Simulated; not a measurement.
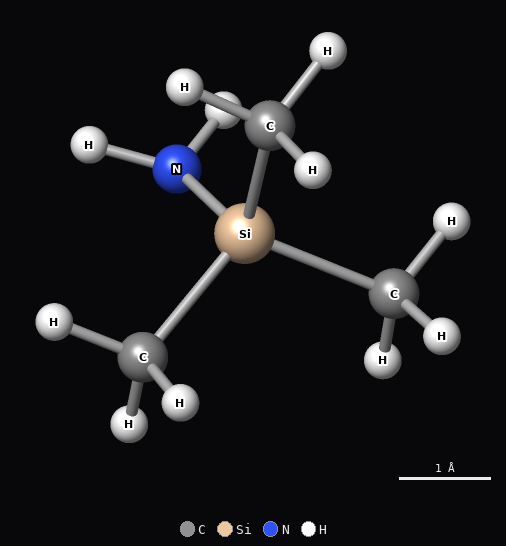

Figure 1. The structure as given in the input (ball-and-stick view, seen at a tilt).

C3H11NSi: molecular dynamics (part 1 of 2)

- system: C3H11NSi, SMILES C[Si](C)(C)N
- method: RKS revPBE/def2-SVP

The geometry comes from this level: PBE0-D4/def2-TZVP.

**Input file**
```yaml
crystal:
  periodic: [false, false, false]
  atoms:
    - {symbol: C, position_ang: [-0.937972, 0.651786, -1.400876]}
    - {symbol: Si, position_ang: [-0.056838, 0.035104, 0.138296]}
    - {symbol: C, position_ang: [1.684635, 0.715983, 0.145969]}
    - {symbol: C, position_ang: [-0.062180, -1.834686, 0.122927]}
    - {symbol: N, position_ang: [-0.798794, 0.530673, 1.620656]}
    - {symbol: H, position_ang: [-0.434604, 0.314326, -2.311906]}
    - {symbol: H, position_ang: [-1.969000, 0.288407, -1.436657]}
    - {symbol: H, position_ang: [-0.971082, 1.744785, -1.424545]}
    - {symbol: H, position_ang: [2.220461, 0.433239, -0.764171]}
    - {symbol: H, position_ang: [2.247159, 0.340762, 1.004095]}
    - {symbol: H, position_ang: [1.682095, 1.808813, 0.197105]}
    - {symbol: H, position_ang: [0.487134, -2.234194, 0.978630]}
    - {symbol: H, position_ang: [0.398968, -2.220861, -0.790103]}
    - {symbol: H, position_ang: [-1.082279, -2.227801, 0.164889]}
    - {symbol: H, position_ang: [-0.745529, 1.495346, 1.907396]}
    - {symbol: H, position_ang: [-1.685173, 0.135618, 1.892497]}
basis:
  gaussian: {orbitals: def2-SVP}
hamiltonian: {xc: {name: revPBE}}
md: {timestep: 1 fs, n_steps: 30, ensemble: nve, temperature: 300, initial_velocities: maxwell_boltzmann, seed: 868}
```

Launched with:
```bash
dft run in.yaml --threads 4 --pin off --events-out ev --progress --plain --max-ram 11315MiB
```

**Log**
```
Functional definition: revPBE
  name "revPBE"
  cite "Zhang & Yang, Phys. Rev. Lett. 80, 890 (1998) doi:10.1103/PhysRevLett.80.890"
  cite "Perdew, Burke & Ernzerhof, Phys. Rev. Lett. 77, 3865 (1996) doi:10.1103/PhysRevLett.77.3865"
  parameter kappa = 1.245
  parameter beta = 0.06672455060314922
  exchange = pbe_x(kappa = kappa, mu = beta*pi^2/3)
  correlation = pbe_c(beta = beta)
1480 factors; their error is unknown
mean field evaluation 1: about -12628.5331 eV, gradient 9.8e1 eV
mean field evaluation 2: about -12600.4342 eV, gradient 1.4e2 eV
mean field evaluation 4: about -12650.4172 eV, gradient 1.0e1 eV
mean field evaluation 8: about -12650.6550 eV, gradient 3.2e-1 eV
mean field evaluation 16: about -12650.5812 eV, gradient 2.5e-4 eV
mean field -12650.58124720 eV, -464.9002859625 hartree, gradient 6.1e-5 eV, S^2 0.000000; 0 other end points of the search recorded, 0 dependent functions left out
the calculation of the forces begins
reference -12650.58129612 eV, -464.9002877606 hartree; 25, 25 occupied and 104, 104 virtual orbitals, 1480 factors
md step     0: t =     0.00 fs  T =   300.0 K  F+E_penalty+E_count = -12650.58124720 eV  E_kin = 0.542892 eV  conserved = -12650.03835520 eV  (27 SCF iters)
these checks for a lower state are left out or cut short: starts, cluster_reference, orbital_swaps, neighbouring_geometries, increment
1480 factors; their error is unknown
mean field -12650.57454865 eV, -464.9000397953 hartree, gradient 2.2e-5 eV, S^2 0.000000; 0 other end points of the search recorded, 0 dependent functions left out
the calculation of the forces begins
reference -12650.57459750 eV, -464.9000415908 hartree; 25, 25 occupied and 104, 104 virtual orbitals, 1480 factors
md step     1: t =     1.00 fs  T =   295.7 K  F+E_penalty+E_count = -12650.57454865 eV  E_kin = 0.535111 eV  conserved = -12650.03943761 eV  (30 SCF iters)
[... from here on the SCF iterations and repeated set-up lines of each step are left out, up to the last step ...]
md step     2: t =     2.00 fs  T =   280.5 K  F+E_penalty+E_count = -12650.54754588 eV  E_kin = 0.507558 eV  conserved = -12650.03998803 eV  (29 SCF iters)
md step     3: t =     3.00 fs  T =   250.8 K  F+E_penalty+E_count = -12650.49294719 eV  E_kin = 0.453908 eV  conserved = -12650.03903882 eV  (28 SCF iters)
md step     4: t =     4.00 fs  T =   215.0 K  F+E_penalty+E_count = -12650.42608306 eV  E_kin = 0.389077 eV  conserved = -12650.03700609 eV  (28 SCF iters)
md step     5: t =     5.00 fs  T =   188.8 K  F+E_penalty+E_count = -12650.37750047 eV  E_kin = 0.341668 eV  conserved = -12650.03583209 eV  (28 SCF iters)
md step     6: t =     6.00 fs  T =   181.1 K  F+E_penalty+E_count = -12650.36448724 eV  E_kin = 0.327803 eV  conserved = -12650.03668432 eV  (28 SCF iters)
md step     7: t =     7.00 fs  T =   185.7 K  F+E_penalty+E_count = -12650.37441914 eV  E_kin = 0.336025 eV  conserved = -12650.03839393 eV  (29 SCF iters)
md step     8: t =     8.00 fs  T =   189.7 K  F+E_penalty+E_count = -12650.38215982 eV  E_kin = 0.343298 eV  conserved = -12650.03886166 eV  (28 SCF iters)
md step     9: t =     9.00 fs  T =   189.5 K  F+E_penalty+E_count = -12650.38060218 eV  E_kin = 0.342838 eV  conserved = -12650.03776435 eV  (28 SCF iters)
md step    10: t =    10.00 fs  T =   192.4 K  F+E_penalty+E_count = -12650.38515049 eV  E_kin = 0.348161 eV  conserved = -12650.03698963 eV  (28 SCF iters)
md step    11: t =    11.00 fs  T =   203.9 K  F+E_penalty+E_count = -12650.40672497 eV  E_kin = 0.368902 eV  conserved = -12650.03782301 eV  (29 SCF iters)
md step    12: t =    12.00 fs  T =   217.8 K  F+E_penalty+E_count = -12650.43335518 eV  E_kin = 0.394224 eV  conserved = -12650.03913100 eV  (30 SCF iters)
md step    13: t =    13.00 fs  T =   224.3 K  F+E_penalty+E_count = -12650.44539150 eV  E_kin = 0.405846 eV  conserved = -12650.03954550 eV  (29 SCF iters)
md step    14: t =    14.00 fs  T =   219.6 K  F+E_penalty+E_count = -12650.43629509 eV  E_kin = 0.397433 eV  conserved = -12650.03886206 eV  (29 SCF iters)
md step    15: t =    15.00 fs  T =   209.4 K  F+E_penalty+E_count = -12650.41655606 eV  E_kin = 0.378861 eV  conserved = -12650.03769498 eV  (30 SCF iters)
md step    16: t =    16.00 fs  T =   202.7 K  F+E_penalty+E_count = -12650.40382835 eV  E_kin = 0.366777 eV  conserved = -12650.03705177 eV  (30 SCF iters)
md step    17: t =    17.00 fs  T =   204.7 K  F+E_penalty+E_count = -12650.40783047 eV  E_kin = 0.370450 eV  conserved = -12650.03738095 eV  (30 SCF iters)
md step    18: t =    18.00 fs  T =   213.1 K  F+E_penalty+E_count = -12650.42383856 eV  E_kin = 0.385686 eV  conserved = -12650.03815254 eV  (31 SCF iters)
md step    19: t =    19.00 fs  T =   221.9 K  F+E_penalty+E_count = -12650.44027957 eV  E_kin = 0.401622 eV  conserved = -12650.03865784 eV  (29 SCF iters)
md step    20: t =    20.00 fs  T =   226.7 K  F+E_penalty+E_count = -12650.44903804 eV  E_kin = 0.410278 eV  conserved = -12650.03876014 eV  (30 SCF iters)
md step    21: t =    21.00 fs  T =   226.6 K  F+E_penalty+E_count = -12650.44849769 eV  E_kin = 0.410098 eV  conserved = -12650.03839952 eV  (30 SCF iters)
md step    22: t =    22.00 fs  T =   224.5 K  F+E_penalty+E_count = -12650.44411959 eV  E_kin = 0.406232 eV  conserved = -12650.03788791 eV  (29 SCF iters)
md step    23: t =    23.00 fs  T =   223.6 K  F+E_penalty+E_count = -12650.44284953 eV  E_kin = 0.404657 eV  conserved = -12650.03819239 eV  (31 SCF iters)
md step    24: t =    24.00 fs  T =   221.1 K  F+E_penalty+E_count = -12650.43958613 eV  E_kin = 0.400188 eV  conserved = -12650.03939781 eV  (30 SCF iters)
md step    25: t =    25.00 fs  T =   208.2 K  F+E_penalty+E_count = -12650.41673435 eV  E_kin = 0.376685 eV  conserved = -12650.04004937 eV  (31 SCF iters)
md step    26: t =    26.00 fs  T =   180.3 K  F+E_penalty+E_count = -12650.36519766 eV  E_kin = 0.326189 eV  conserved = -12650.03900833 eV  (31 SCF iters)
md step    27: t =    27.00 fs  T =   145.7 K  F+E_penalty+E_count = -12650.30075695 eV  E_kin = 0.263711 eV  conserved = -12650.03704582 eV  (31 SCF iters)
md step    28: t =    28.00 fs  T =   119.7 K  F+E_penalty+E_count = -12650.25274492 eV  E_kin = 0.216673 eV  conserved = -12650.03607162 eV  (30 SCF iters)
md step    29: t =    29.00 fs  T =   109.5 K  F+E_penalty+E_count = -12650.23542561 eV  E_kin = 0.198234 eV  conserved = -12650.03719187 eV  (29 SCF iters)
these checks for a lower state are left out or cut short: starts, cluster_reference, orbital_swaps, neighbouring_geometries, increment
1480 factors; their error is unknown
mean field -12650.23237830 eV, -464.8874652672 hartree, gradient 8.9e-6 eV, S^2 0.000000; 0 other end points of the search recorded, 0 dependent functions left out
the calculation of the forces begins
reference -12650.23242822 eV, -464.8874671016 hartree; 25, 25 occupied and 104, 104 virtual orbitals, 1480 factors
1480 factors; their error is unknown
mean field evaluation 256: about -12650.0043 eV, gradient 1.1e1 eV
mean field -12650.23237830 eV, -464.8874652672 hartree, gradient 1.1e-5 eV, S^2 0.000000; 1 other end points of the search recorded, 0 dependent functions left out
the calculation of the forces begins
reference -12650.23242822 eV, -464.8874671016 hartree; 25, 25 occupied and 104, 104 virtual orbitals, 1480 factors
md step    30: t =    30.00 fs  T =   106.9 K  F+E_penalty+E_count = -12650.23237830 eV  E_kin = 0.193382 eV  conserved = -12650.03899614 eV  (29 SCF iters)
```

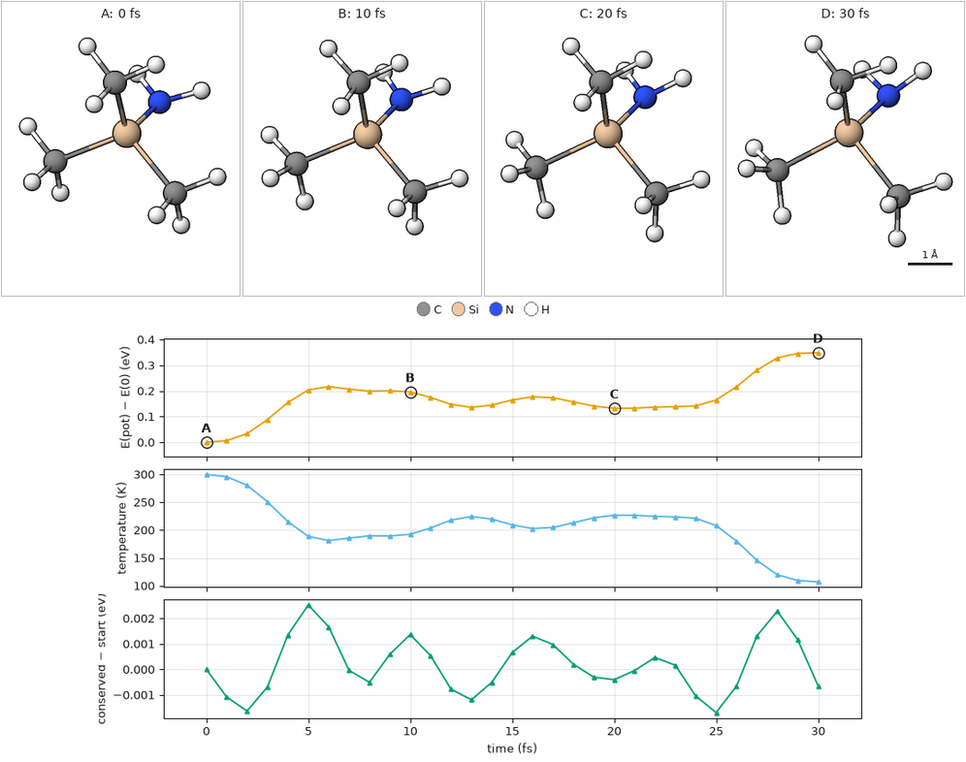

Figure 2. Frames of the molecular dynamics (ball-and-stick, seen at a tilt) above the curves, on which the letters mark them. The trajectory kept here has 31 frames over 30 fs. The temperature starts at 300 K, ranges from 107 to 300 K and averages 190 K over the second half. The potential energy ends 0.349 eV above its first value. The conserved quantity stays within 0.0042 eV. After an unweighted best fit of the last frame on the first, the root-mean-square displacement is 0.37 Å, and H11 has moved furthest (0.70 Å).

```
Total energy: -12650.23242822 eV, -464.8874671016 hartree
Atom 0 at    -1.026559     0.614523    -1.405782 Å, force    -0.733298    -1.277199     0.172473 eV/Å
Atom 1 at    -0.025839     0.098504     0.158109 Å, force     0.149853    -1.487229     0.212504 eV/Å
Atom 2 at     1.853785     0.640335     0.165219 Å, force    -0.639897     0.601799     0.624048 eV/Å
Atom 3 at     0.016380    -1.885110     0.080596 Å, force    -0.151613     0.752256     0.271300 eV/Å
Atom 4 at    -0.979421     0.578988     1.634703 Å, force     0.733075    -0.440693    -0.703101 eV/Å
Atom 5 at    -0.816340     0.052701    -2.363063 Å, force     0.447608     0.690877     0.394067 eV/Å
Atom 6 at    -2.061854     0.190722    -1.174287 Å, force     0.538037     0.672013     0.005140 eV/Å
Atom 7 at    -1.091895     1.710241    -1.514747 Å, force    -0.104514     0.099523    -0.338358 eV/Å
Atom 8 at     2.160939     0.843220    -0.867261 Å, force     0.114180    -0.118074    -0.523597 eV/Å
Atom 9 at     2.550543    -0.108178     0.601736 Å, force    -0.293705    -0.088328    -0.050864 eV/Å
Atom 10 at     2.060584     1.600052     0.698097 Å, force    -0.178544    -0.118370     0.033860 eV/Å
Atom 11 at     0.809939    -2.415602     0.662859 Å, force    -0.056964     0.415365    -0.112071 eV/Å
Atom 12 at     0.079521    -2.218438    -0.974462 Å, force     0.053422    -0.028328    -0.058839 eV/Å
Atom 13 at    -0.944496    -2.256463     0.485923 Å, force    -0.191233    -0.109247    -0.031189 eV/Å
Atom 14 at    -0.849982     1.560822     1.857063 Å, force     0.083469     0.557710     0.264540 eV/Å
Atom 15 at    -1.998620     0.427788     1.591608 Å, force     0.230123    -0.122075    -0.159911 eV/Å
Dipole moment:    -0.118899     0.234483    -0.094460 e Å
```

**Trajectory as extended XYZ (Å, eV, eV/Å), 13 of the 31 frames kept, from step=0 to step=30**
```
16
Properties=species:S:1:pos:R:3:forces:R:3 step=0 time_fs=0.0 energy=-12650.58125 temperature=300.0
C    -0.9380    0.6518   -1.4009    0.0434  -0.0298   0.0270
Si   -0.0568    0.0351    0.1383    0.0840  -0.0564  -0.2375
C     1.6846    0.7160    0.1460   -0.0506  -0.0399  -0.0117
C    -0.0622   -1.8347    0.1229    0.0191   0.0616  -0.0108
N    -0.7988    0.5307    1.6207    0.2278  -0.1605   0.4105
H    -0.4346    0.3143   -2.3119    0.2374  -0.1584  -0.4975
H    -1.9690    0.2884   -1.4367   -0.5404  -0.1739  -0.0417
H    -0.9711    1.7448   -1.4245   -0.0327   0.5675  -0.0356
H     2.2205    0.4332   -0.7642    0.2982  -0.1306  -0.4623
H     2.2472    0.3408    1.0041    0.3117  -0.1796   0.4430
H     1.6821    1.8088    0.1971    0.0232   0.5633   0.0254
H     0.4871   -2.2342    0.9786    0.2782  -0.2311   0.4417
H     0.3990   -2.2209   -0.7901    0.2318  -0.2256  -0.4640
H    -1.0823   -2.2278    0.1649   -0.5172  -0.2254   0.0201
H    -0.7455    1.4953    1.9074    0.0022   0.6572   0.2016
H    -1.6852    0.1356    1.8925   -0.6161  -0.2384   0.1917
16
Properties=species:S:1:pos:R:3:forces:R:3 step=2 time_fs=2.0 energy=-12650.54755 temperature=280.5
C    -0.9486    0.6459   -1.3925    0.4048   0.4642   0.0805
Si   -0.0493    0.0336    0.1450   -0.2582   0.2483  -0.6259
C     1.6827    0.7081    0.1457    1.0424   0.1150  -0.3903
C    -0.0619   -1.8186    0.1179   -0.1014  -0.7350  -0.1330
N    -0.8055    0.5355    1.6058   -0.7915  -0.4695   0.9988
H    -0.4675    0.2600   -2.2955    0.4361   0.0703  -0.5660
H    -1.9644    0.2679   -1.4586   -0.8934  -0.0947   0.1689
H    -0.9534    1.7608   -1.3964   -0.1036  -0.1782  -0.2302
H     2.2365    0.4569   -0.8024   -0.2491   0.0501   0.3948
H     2.2626    0.2885    0.9925    0.0627  -0.0267   0.0249
H     1.7293    1.8118    0.2429   -0.0992   0.0751   0.0083
H     0.5227   -2.2089    0.9659    0.1534  -0.2084   0.1735
H     0.3941   -2.1891   -0.8269   -0.0866  -0.0933   0.0938
H    -1.0934   -2.2357    0.2024    0.1628   0.0461  -0.0920
H    -0.7681    1.4894    1.9336    0.0394   0.5696   0.1333
H    -1.7207    0.1242    1.8443    0.2817   0.1670  -0.0393
```
